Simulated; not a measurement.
System: Pt₃Pb, space group Pm-3m (No. 221).

Structure:
```xyz
4
Lattice="4.0580 0.0000 0.0000 0.0000 4.0580 0.0000 0.0000 0.0000 4.0580" Properties=species:S:1:pos:R:3 pbc="T T T"
Pt    0.0000    2.0290    2.0290
Pt    2.0290    0.0000    2.0290
Pt    2.0290    2.0290    0.0000
Pb    0.0000    0.0000    0.0000
```

Method: periodic Kohn-Sham DFT of a crystal at fixed atoms, scaled to the stated factor times the given cell; pressure positive in compression. Level: LDA, no spin-orbit coupling.

| setting | value |
| --- | --- |
| method | all-electron PAW |
| relativity | scalar |
| k mesh | 9×9×9 |
| occupations | Fermi–Dirac |
| smearing width | 0.03 eV |
| nucleus | Gaussian |

V(given) is 16.71 Å³/atom.

Predict the pressure and largest field gradient Vzz against V/V(given). The V/V(given) takes the values 0.94, 0.98, 1.00, 1.01, 1.04.

The pressure falls from 12.1 GPa at V/V(given) 0.94 to −10.0 GPa at 1.04, and changes sign near 0.99. The largest field gradient Vzz rises from −18.227 1e21 V/m² at V/V(given) 0.94 to −14.678 1e21 V/m² at 1.04. The volume at zero pressure from a fit of the pressures is 16.5 Å³/atom. The bulk modulus from that fit is 222 GPa.

```tsv
V/V(given)	pressure (GPa)	largest field gradient Vzz (1e21 V/m²)
0.94	12.1	-18.227
0.98	1.5	-16.738
1.00	-2.9	-16.033
1.01	-4.8	-15.689
1.04	-10.0	-14.678
```

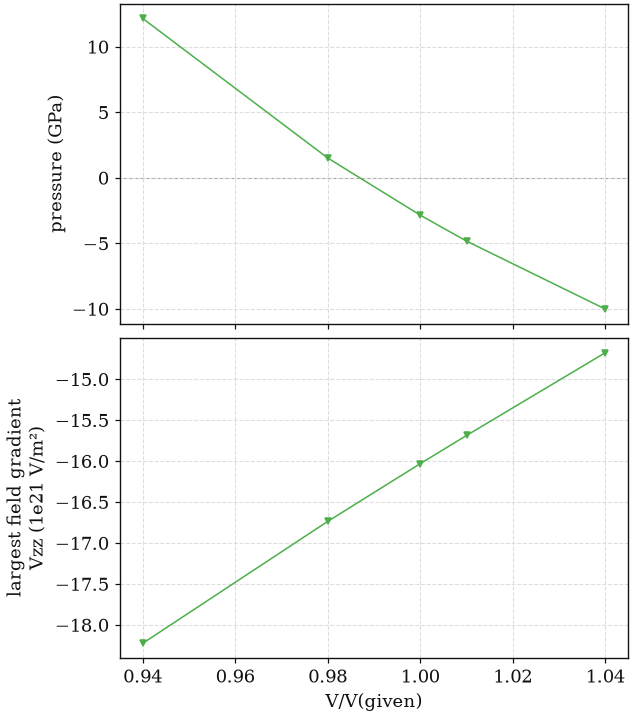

Keep in mind: field gradient without spin-orbit coupling on heavy atoms; no gap: field gradients move with the k mesh; no spin-orbit coupling on heavy atoms.

Run times: 5 timed runs behind this (inputs of 4 atoms) took 18 to 42 s of wall time each (median 19 s), on one thread of Arm Neoverse V1. Launch command: `dft run input.yaml --threads 1 --pin off --max-ram 4096MiB --backend cpu --events-out ev --progress --plain --runs-dir out`. The hosts were shared with other jobs. The program was a development build.
